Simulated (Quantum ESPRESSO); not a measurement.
# Bands by layer and vacuum level of monolayer T-ZrS2, strain -2 %, part 3 of 3

Aim: the bands that angle-resolved photoemission would see on monolayer T-ZrS2, strain -2 %, and the vacuum level.

Quantum ESPRESSO 7.5; DFT, PBEsol, plane waves, ultrasoft GBRV pseudopotentials, scalar-relativistic.

So far, gap on the k-mesh (eV): step 2 (relaxation) 0.777; step 3 (self-consistent run) 0.787.

## Step 5: Bands by layer

The bands are solved at chosen points on the fixed potential, and their plane-wave coefficients give each state's share by layer.

bands.in

```
&control
  calculation = 'bands'
  prefix = 'pes'
  outdir = './tmp'
  pseudo_dir = './pp'
  verbosity = 'high'
/
&system
  ibrav = 0
  nat = 3
  ntyp = 2
  ecutwfc = 40.0
  ecutrho = 200.0
  occupations = 'smearing'
  nbnd = 20
  smearing = 'fd'
  degauss = 0.00147
/
&electrons
  conv_thr = 1.8e-08
  mixing_beta = 0.3
  electron_maxstep = 120
  mixing_mode = 'local-TF'
  diago_full_acc = .true.
/
ATOMIC_SPECIES
S 32.0600 s_pbesol_v1.4.uspp.F.UPF
Zr 91.2240 zr_pbesol_v1.uspp.F.UPF
CELL_PARAMETERS angstrom
 3.557399070 0.000000000 0.000000000
 -1.778699540 3.080796530 0.000000000
 0.000000000 0.000000000 17.915641600
ATOMIC_POSITIONS crystal
S 0.333333330 0.666666670 0.582451810
Zr 0.000000000 0.000000000 0.500000000
S 0.666666670 0.333333330 0.417548190
K_POINTS crystal
48
 0.33333333 0.33333333 0.00000000 1
 0.31666667 0.31666667 0.00000000 1
 0.30000000 0.30000000 0.00000000 1
 0.28333333 0.28333333 0.00000000 1
 0.26666667 0.26666667 0.00000000 1
 0.25000000 0.25000000 0.00000000 1
 ! [... 40 more points ...]
 0.36666667 0.26666667 0.00000000 1
 0.35000000 0.30000000 0.00000000 1
```

Run with:

```sh
OMP_NUM_THREADS=1 mpirun -n 4 pw.x -nk 4 -in bands.in > bands.out
```

The program printed:

```text
[banner, memory and clock lines left out]
Program PWSCF v.7.5 starts

          URL

     Atomic positions and unit cell read from directory:
     ./tmp/pes.save/

     Message from routine setup:
     using ibrav=0 with symmetry is DISCOURAGED, use correct ibrav instead

     G-vector sticks info

     bravais-lattice index     =            0
     lattice parameter (alat)  =       6.7225  a.u.
     unit-cell volume          =    1325.0265 (a.u.)^3
     number of atoms/cell      =            3
     number of atomic types    =            2
     number of electrons       =        24.00
     number of Kohn-Sham states=           20
     kinetic-energy cutoff     =      40.0000  Ry
     charge density cutoff     =     200.0000  Ry
     Exchange-correlation= SLA  PW   PSX  PSC
                           (   1   4  10   8   0   0   0)

     celldm(1)=   6.722510  celldm(2)=   0.000000  celldm(3)=   0.000000
     celldm(4)=   0.000000  celldm(5)=   0.000000  celldm(6)=   0.000000

     crystal axes: (cart. coord. in units of alat)
               a(1) = (   1.000000   0.000000   0.000000 )
               a(2) = (  -0.500000   0.866025   0.000000 )
               a(3) = (   0.000000   0.000000   5.036163 )

     reciprocal axes: (cart. coord. in units 2 pi/alat)
               b(1) = (  1.000000  0.577351 -0.000000 )
               b(2) = (  0.000000  1.154701  0.000000 )
               b(3) = (  0.000000 -0.000000  0.198564 )

     PseudoPot. # 1 for S  read from file:
     ./pp/s_pbesol_v1.4.uspp.F.UPF
     Pseudo is Ultrasoft + core correction, Zval =  6.0
     Generated by new atomic code, or converted to UPF format
     Using radial grid of  907 points,  6 beta functions with:
                l(1) =   0
                l(2) =   0
                l(3) =   1
                l(4) =   1
                l(5) =   2
                l(6) =   2
     Q(r) pseudized with  8 coefficients,  rinner =    1.300   1.300   1.300
                                                       1.300   1.300

     PseudoPot. # 2 for Zr read from file:
     ./pp/zr_pbesol_v1.uspp.F.UPF
     Pseudo is Ultrasoft + core correction, Zval = 12.0
     Generated by new atomic code, or converted to UPF format
     Using radial grid of  887 points,  6 beta functions with:
                l(1) =   0
                l(2) =   0
                l(3) =   1
                l(4) =   1
                l(5) =   2
                l(6) =   2
     Q(r) pseudized with  6 coefficients,  rinner =    1.200   1.200   1.200
                                                       1.200   1.200

     atomic species   valence    mass     pseudopotential
     S                 6.00    32.06000     S ( 1.00)
     Zr               12.00    91.22400     Zr( 1.00)

     12 Sym. Ops., with inversion, found

                                    s                        frac. trans.

      isym =  1     identity

 cryst.   s( 1) = (     1          0          0      )
                  (     0          1          0      )
                  (     0          0          1      )

 cart.    s( 1) = (  1.0000000 -0.0000000  0.0000000 )
                  (  0.0000000  1.0000000  0.0000000 )
                  (  0.0000000  0.0000000  1.0000000 )

      isym =  2     180 deg rotation - cart. axis [1,0,0]

 cryst.   s( 2) = (     1          0          0      )
                  (    -1         -1          0      )
                  (     0          0         -1      )

 cart.    s( 2) = (  1.0000000  0.0000000  0.0000000 )
                  (  0.0000000 -1.0000000  0.0000000 )
                  (  0.0000000  0.0000000 -1.0000000 )

      isym =  3     120 deg rotation - cryst. axis [0,0,1]

 cryst.   s( 3) = (     0          1          0      )
                  (    -1         -1          0      )
                  (     0          0          1      )

 cart.    s( 3) = ( -0.5000000 -0.8660258  0.0000000 )
                  (  0.8660250 -0.5000000  0.0000000 )
                  (  0.0000000  0.0000000  1.0000000 )

      isym =  4     120 deg rotation - cryst. axis [0,0,-1]

 cryst.   s( 4) = (    -1         -1          0      )
                  (     1          0          0      )
                  (     0          0          1      )

 cart.    s( 4) = ( -0.5000000  0.8660258  0.0000000 )
                  ( -0.8660250 -0.5000000  0.0000000 )
                  (  0.0000000  0.0000000  1.0000000 )

      isym =  5     180 deg rotation - cryst. axis [0,1,0]

 cryst.   s( 5) = (    -1         -1          0      )
[...]
cart.    s( 5) = ( -0.5000000 -0.8660258  0.0000000 )
[...]
isym =  6     180 deg rotation - cryst. axis [1,1,0]

 cryst.   s( 6) = (     0          1          0      )
[...]
cart.    s( 6) = ( -0.5000000  0.8660258  0.0000000 )
[...]
isym =  7     inversion

 cryst.   s( 7) = (    -1          0          0      )
[...]
cart.    s( 7) = ( -1.0000000  0.0000000  0.0000000 )
[...]
isym =  8     inv. 180 deg rotation - cart. axis [1,0,0]

 cryst.   s( 8) = (    -1          0          0      )
[...]
cart.    s( 8) = ( -1.0000000 -0.0000000  0.0000000 )
[...]
isym =  9     inv. 120 deg rotation - cryst. axis [0,0,1]

 cryst.   s( 9) = (     0         -1          0      )
[...]
cart.    s( 9) = (  0.5000000  0.8660258  0.0000000 )
[...]
isym = 10     inv. 120 deg rotation - cryst. axis [0,0,-1]

 cryst.   s(10) = (     1          1          0      )
[...]
cart.    s(10) = (  0.5000000 -0.8660258  0.0000000 )
[...]
isym = 11     inv. 180 deg rotation - cryst. axis [0,1,0]

 cryst.   s(11) = (     1          1          0      )
                  (     0         -1          0      )
                  (     0          0          1      )

 cart.    s(11) = (  0.5000000  0.8660258  0.0000000 )
                  (  0.8660250 -0.5000000  0.0000000 )
                  (  0.0000000  0.0000000  1.0000000 )

      isym = 12     inv. 180 deg rotation - cryst. axis [1,1,0]

 cryst.   s(12) = (     0         -1          0      )
                  (    -1          0          0      )
                  (     0          0          1      )

 cart.    s(12) = (  0.5000000 -0.8660258  0.0000000 )
                  ( -0.8660250 -0.5000000  0.0000000 )
                  (  0.0000000  0.0000000  1.0000000 )

   Cartesian axes

     site n.     atom                  positions (alat units)
         1        S      tau(   1) = (  -0.0000000   0.5773500   2.9333223  )
[...]
k(    7) = (   0.2333333   0.4041454   0.0000000), wk =   0.0416667
        k(    8) = (   0.2166667   0.3752779   0.0000000), wk =   0.0416667
        k(    9) = (   0.2000000   0.3464103   0.0000000), wk =   0.0416667
        k(   10) = (   0.1833333   0.3175428   0.0000000), wk =   0.0416667
        k(   11) = (   0.1666667   0.2886753   0.0000000), wk =   0.0416667
        k(   12) = (   0.1500000   0.2598077   0.0000000), wk =   0.0416667
        k(   13) = (   0.1333333   0.2309402   0.0000000), wk =   0.0416667
        k(   14) = (   0.1166667   0.2020727   0.0000000), wk =   0.0416667
        k(   15) = (   0.1000000   0.1732052   0.0000000), wk =   0.0416667
        k(   16) = (   0.0833333   0.1443376   0.0000000), wk =   0.0416667
[...]
cryst. coord.
[...]
k(   41) = (   0.4666667   0.0666667   0.0000000), wk =   0.0416667
        k(   42) = (   0.4500000   0.1000000   0.0000000), wk =   0.0416667
        k(   43) = (   0.4333333   0.1333333   0.0000000), wk =   0.0416667
        k(   44) = (   0.4166667   0.1666667   0.0000000), wk =   0.0416667
        k(   45) = (   0.4000000   0.2000000   0.0000000), wk =   0.0416667
        k(   46) = (   0.3833333   0.2333333   0.0000000), wk =   0.0416667
        k(   47) = (   0.3666667   0.2666667   0.0000000), wk =   0.0416667
        k(   48) = (   0.3500000   0.3000000   0.0000000), wk =   0.0416667

     Dense  grid:    63189 G-vectors     FFT dimensions: (  32,  32, 160)

     Smooth grid:    45335 G-vectors     FFT dimensions: (  27,  27, 144)

     Dynamical RAM for                 wfc:       1.73 MB

     Dynamical RAM for     wfc (w. buffer):       1.73 MB

     Dynamical RAM for           str. fact:       1.93 MB

     Dynamical RAM for           local pot:       0.00 MB

     Dynamical RAM for          nlocal pot:       4.66 MB

     Dynamical RAM for                qrad:       2.27 MB

     Dynamical RAM for          rho,v,vnew:       6.64 MB

     Dynamical RAM for           G-vectors:       3.96 MB

     Dynamical RAM for          h,s,v(r/c):       0.07 MB

     Dynamical RAM for          <psi|beta>:       0.02 MB

     Dynamical RAM for                 psi:       3.46 MB

     Dynamical RAM for                hpsi:       3.46 MB

     Dynamical RAM for                spsi:       3.46 MB

     Dynamical RAM for      wfcinit/wfcrot:       3.46 MB

     Dynamical RAM for           addusdens:      46.04 MB

     The potential is recalculated from file :
     ./tmp/pes.save/charge-density

     negative rho (up, down):  6.239E-02 0.000E+00
     Starting wfcs are   21 randomized atomic wfcs

     Band Structure Calculation
     Davidson diagonalization with overlap

     Computing kpt #:     1  of    12 on this pool

     Computing kpt #:     2  of    12 on this pool

     Computing kpt #:     3  of    12 on this pool

     Computing kpt #:     4  of    12 on this pool

     Computing kpt #:     5  of    12 on this pool

     Computing kpt #:     6  of    12 on this pool

     Computing kpt #:     7  of    12 on this pool

     Computing kpt #:     8  of    12 on this pool

     Computing kpt #:     9  of    12 on this pool

     Computing kpt #:    10  of    12 on this pool

     Computing kpt #:    11  of    12 on this pool

     Computing kpt #:    12  of    12 on this pool

     ethr =  7.50E-11,  avg # of iterations = 62.4

     End of band structure calculation

          k = 0.3333 0.5774 0.0000 (  5643 PWs)   bands (ev):

   -50.2801 -28.5089 -28.5089 -28.3655 -13.0453 -13.0453  -5.2003  -5.2003
    -5.0145  -3.7222  -3.7222  -3.4445   0.8826   1.4825   1.4825   3.8327
     3.8327   6.8355   7.4198   7.5377

          k = 0.3167 0.5485 0.0000 (  5649 PWs)   bands (ev):

   -50.2802 -28.5265 -28.4894 -28.3659 -13.0804 -13.0164  -5.3009  -5.1951
    -4.8935  -3.7798  -3.7063  -3.4053   0.8452   1.3823   1.6219   3.6361
     4.0460   6.8267   7.2165   7.3789

          k = 0.3000 0.5196 0.0000 (  5655 PWs)   bands (ev):

   -50.2806 -28.5402 -28.4696 -28.3669 -13.1129 -13.0039  -5.4192  -5.1817
    -4.7149  -3.8613  -3.7157  -3.3186   0.7751   1.2796   1.7947   3.4612
     4.2646   6.7972   6.9813   7.1715

          k = 0.2833 0.4907 0.0000 (  5663 PWs)   bands (ev):

   -50.2813 -28.5494 -28.4497 -28.3688 -13.1419 -13.0105  -5.4970  -5.1659
    -4.5383  -3.9304  -3.7527  -3.2102   0.7028   1.1768   1.9546   3.3193
     4.4608   6.7283   6.7669   6.9867

          k = 0.2667 0.4619 0.0000 (  5659 PWs)   bands (ev):

   -50.2824 -28.5535 -28.4303 -28.3714 -13.1666 -13.0378  -5.5271  -5.1543
    -4.3766  -3.9692  -3.8147  -3.0887   0.6344   1.0756   2.0787   3.2141
     4.5980   6.5944   6.6005   6.8788

          k = 0.2500 0.4330 0.0000 (  5655 PWs)   bands (ev):

   -50.2838 -28.5523 -28.4117 -28.3746 -13.1866 -13.0862  -5.5080  -5.1517
    -4.2473  -3.9673  -3.8874  -2.9581   0.5684   0.9773   2.1610   3.1356
     4.6358   6.4496   6.4826   6.8245

          k = 0.2333 0.4041 0.0000 (  5643 PWs)   bands (ev):

   -50.2855 -28.5457 -28.3959 -28.3765 -13.2015 -13.1547  -5.4407  -5.1585
    -4.2001  -3.9216  -3.9212  -2.8222   0.5036   0.8832   2.2083   3.0647
     4.5544   6.2829   6.4186   6.8094

          k = 0.2167 0.3753 0.0000 (  5637 PWs)   bands (ev):

   -50.2875 -28.5338 -28.3911 -28.3691 -13.2411 -13.2115  -5.3288  -5.1703
    -4.2744  -3.8753  -3.8329  -2.6852   0.4415   0.7951   2.2256   2.9927
     4.3728   6.0788   6.3417   6.8312

          k = 0.2000 0.3464 0.0000 (  5653 PWs)   bands (ev):

[...]
4.1298   5.8446   6.1985   6.7416

          k = 0.1833 0.3175 0.0000 (  5645 PWs)   bands (ev):

[...]
3.8607   5.6005   5.9948   6.5338

          k = 0.1667 0.2887 0.0000 (  5661 PWs)   bands (ev):

[...]
3.5927   5.3607   5.7631   6.3073

          k = 0.1500 0.2598 0.0000 (  5653 PWs)   bands (ev):

[...]
3.3487   5.1322   5.5276   6.0802

          k = 0.1333 0.2309 0.0000 (  5649 PWs)   bands (ev):

[...]
3.1498   4.9179   5.3012   5.8569

          k = 0.1167 0.2021 0.0000 (  5647 PWs)   bands (ev):

[...]
3.1996   4.7186   5.0900   5.6383

          k = 0.1000 0.1732 0.0000 (  5663 PWs)   bands (ev):

[...]
3.2964   4.5335   4.8973   5.4259

          k = 0.0833 0.1443 0.0000 (  5663 PWs)   bands (ev):

[...]
3.3868   4.3616   4.7247   5.2245

[...]
k = 0.4667 0.3464 0.0000 (  5682 PWs)   bands (ev):

[...]
4.7260   4.9317   5.7084   6.9478

          k = 0.4500 0.3753 0.0000 (  5674 PWs)   bands (ev):

[...]
4.8897   4.9790   5.8659   7.1750

          k = 0.4333 0.4041 0.0000 (  5660 PWs)   bands (ev):

[...]
4.8201   5.2757   6.0718   7.4423

          k = 0.4167 0.4330 0.0000 (  5668 PWs)   bands (ev):

[...]
4.7194   5.6071   6.3032   7.4419

          k = 0.4000 0.4619 0.0000 (  5666 PWs)   bands (ev):

   -50.2815 -28.5774 -28.4186 -28.3692 -13.2505 -12.9026  -5.8154  -5.0765
    -4.2155  -3.9151  -3.8089  -3.1384   0.2337   1.7751   1.8215   3.4183
     4.5868   5.9647   6.5246   7.4193

          k = 0.3833 0.4907 0.0000 (  5653 PWs)   bands (ev):

   -50.2809 -28.5623 -28.4421 -28.3678 -13.1936 -12.9362  -5.6592  -5.1314
    -4.4123  -3.8504  -3.8370  -3.2193   0.4566   1.6668   1.7249   3.4284
     4.4247   6.3404   6.6924   7.4606

          k = 0.3667 0.5196 0.0000 (  5647 PWs)   bands (ev):

   -50.2805 -28.5456 -28.4657 -28.3666 -13.1379 -12.9721  -5.4904  -5.1703
    -4.6534  -3.8018  -3.7862  -3.3132   0.6633   1.5306   1.6585   3.5070
     4.2388   6.7260   6.7860   7.5437

          k = 0.3500 0.5485 0.0000 (  5661 PWs)   bands (ev):

   -50.2802 -28.5278 -28.4883 -28.3658 -13.0871 -13.0088  -5.3176  -5.1929
    -4.8787  -3.7573  -3.7324  -3.4024   0.8238   1.4496   1.5763   3.6467
     4.0378   6.8254   7.1107   7.5924

     XML data file, pseudopotentials, collected wavefunctions

                                        0.00s GPU  (     769 calls)
```

Run time: 28 s. Hardware: 4 MPI ranks of Intel Xeon at 2.70GHz, shared host; 1.8 min of CPU time.

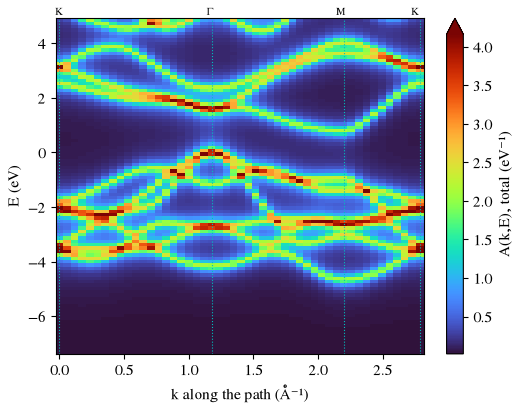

A(k,E), total over k along the path and E. Zero: valence-band maximum.

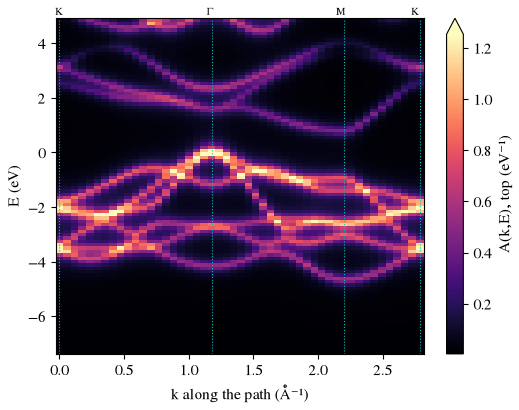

A(k,E), top over k along the path and E. Zero: valence-band maximum.

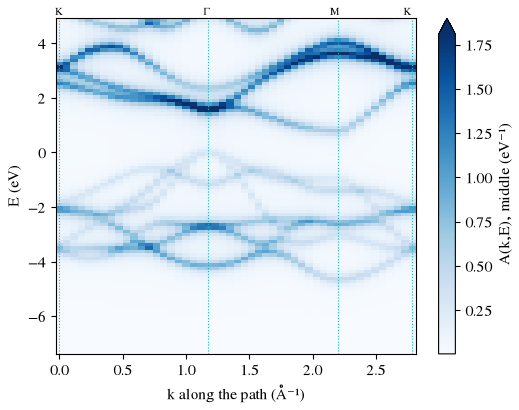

A(k,E), middle over k along the path and E. Zero: valence-band maximum.

Peaks of A(k,E) at the labelled points: for each region the eleven nearest the zero at most, each over 6 % of that point's highest, and the highest may be left out; weight and spread sum the levels within three half widths or 0.3 eV, so near peaks share levels. Peaks of the spectral function, the first 40 of 54 rows:

| point | weight on | E (eV) | A (1/eV) | weight near the peak | rms spread of levels (eV) |
| --- | --- | --- | --- | --- | --- |
| K | total | -3.56 | 5.181 | 3 | 0.088 |
| K | total | -2.08 | 4.809 | 3 | 0.131 |
| K | total | 2.52 | 2.395 | 1 | 0 |
| K | total | 3.12 | 4.385 | 2 | 0 |
| K | top | -3.54 | 1.469 | 0.871 | 0.09 |
| K | top | -2.08 | 1.355 | 0.924 | 0.137 |
| K | top | -1.84 | 1.109 | 0.924 | 0.137 |
| K | top | 2.52 | 0.22 | 0.084 | 0 |
| K | top | 3.12 | 0.644 | 0.296 | 0 |
| K | middle | -3.56 | 0.837 | 0.457 | 0.081 |
| K | middle | -2.08 | 1.21 | 0.604 | 0.076 |
| K | middle | 2.52 | 1.24 | 0.522 | 0 |
| K | middle | 3.12 | 2.217 | 1.013 | 0 |
| Γ | total | -4.16 | 2.182 | 1 | 0 |
| Γ | total | -2.7 | 4.309 | 2 | 0 |
| Γ | total | -1.16 | 2.259 | 1 | 0 |
| Γ | total | 0 | 4.347 | 2 | 0 |
| Γ | total | 1.6 | 4.381 | 2 | 0 |
| Γ | total | 2.34 | 2.335 | 1 | 0 |
| Γ | top | -4.16 | 0.531 | 0.243 | 0 |
| Γ | top | -2.7 | 0.993 | 0.459 | 0 |
| Γ | top | -1.16 | 0.7 | 0.31 | 0 |
| Γ | top | 0 | 1.735 | 0.807 | 0 |
| Γ | top | 1.6 | 0.493 | 0.211 | 0 |
| Γ | top | 2.34 | 0.621 | 0.277 | 0 |
| Γ | middle | -4.16 | 0.89 | 0.411 | 0 |
| Γ | middle | -2.7 | 1.54 | 0.717 | 0 |
| Γ | middle | -1.16 | 0.423 | 0.185 | 0 |
| Γ | middle | 0 | 0.283 | 0.116 | 0 |
| Γ | middle | 1.6 | 2.455 | 1.146 | 0 |
| Γ | middle | 2.34 | 0.618 | 0.243 | 0 |
| M | total | -4.66 | 2.174 | 1 | 0 |
| M | total | -3.04 | 2.623 | 2 | 0.209 |
| M | total | -2.6 | 4.401 | 3 | 0.21 |
| M | total | -1.38 | 2.445 | 2 | 0.219 |
| M | total | -0.96 | 2.418 | 2 | 0.219 |
| M | total | 0.78 | 2.173 | 1 | 0 |
| M | total | 3.62 | 2.392 | 2 | 0.212 |
| M | total | 4.02 | 2.394 | 2 | 0.212 |
| M | top | -4.66 | 0.57 | 0.261 | 0 |

States with weight above 0.08 nearest the zero at K of the zone, within the window kept, -4.7 to 4.9 eV (levels that the program groups as degenerate share a row):

| E (eV) | weight, total | weight, top | weight, middle |
| --- | --- | --- | --- |
| -3.56 | 2.00 | 0.55 | 0.34 |
| -3.38 | 1.00 | 0.32 | 0.12 |
| -2.09 | 2.00 | 0.54 | 0.56 |
| -1.81 | 1.00 | 0.39 | 0.05 |
| 2.52 | 1.00 | 0.08 | 0.52 |
| 3.12 | 2.00 | 0.30 | 1.01 |

States with weight above 0.08 nearest the zero at Γ of the zone, within the window kept, -4.7 to 4.9 eV (levels that the program groups as degenerate share a row):

| E (eV) | weight, total | weight, top | weight, middle |
| --- | --- | --- | --- |
| -4.16 | 1.00 | 0.24 | 0.41 |
| -2.70 | 2.00 | 0.46 | 0.72 |
| -1.16 | 1.00 | 0.31 | 0.18 |
| 0.00 | 2.00 | 0.81 | 0.12 |
| 1.60 | 2.00 | 0.21 | 1.15 |
| 2.35 | 1.00 | 0.28 | 0.24 |

States with weight above 0.08 nearest the zero at M of the zone, within the window kept, -4.7 to 4.9 eV (levels that the program groups as degenerate share a row):

| E (eV) | weight, total | weight, top | weight, middle |
| --- | --- | --- | --- |
| -4.66 | 1.00 | 0.26 | 0.22 |
| -3.04 | 1.00 | 0.34 | 0.12 |
| -2.63 | 1.00 | 0.27 | 0.28 |
| -2.58 | 1.00 | 0.26 | 0.16 |
| -1.39 | 1.00 | 0.30 | 0.20 |
| -0.95 | 1.00 | 0.34 | 0.09 |
| 0.79 | 1.00 | 0.21 | 0.30 |
| 3.61 | 1.00 | 0.02 | 0.81 |
| 4.04 | 1.00 | 0.05 | 0.63 |

## Step 6: Outcome

```json
{
  "ionisation potential": "6.22 eV",
  "electron affinity (Kohn–Sham)": "5.43 eV"
}
```

In words: The valence top of monolayer T-ZrS2, strain -2 % lies 6.22 eV below the vacuum and the lowest empty level 5.43 eV. The gap on the path is indirect, from Γ to M. The strain counts from the parent's lattice, not from this functional's own. The affinity uses the Kohn–Sham gap, which is too small, so the true affinity is lower and the true ionisation potential usually higher.

[Logs are printed without paths, hosts, clocks, repeated set-up lines and the standing remarks that a program may print on its own settings, such as how far it seeks lower states.]

[Hosts, paths, dates, database ids (printed as entryN), source tags and the programs' standing remarks are cut or masked in the printed files.]

[Maps of the electrostatic potential energy from the unnamed code leave out the sawtooth potential of an applied field or a dipole correction, so their vacuum need not be flat; work functions include it.]
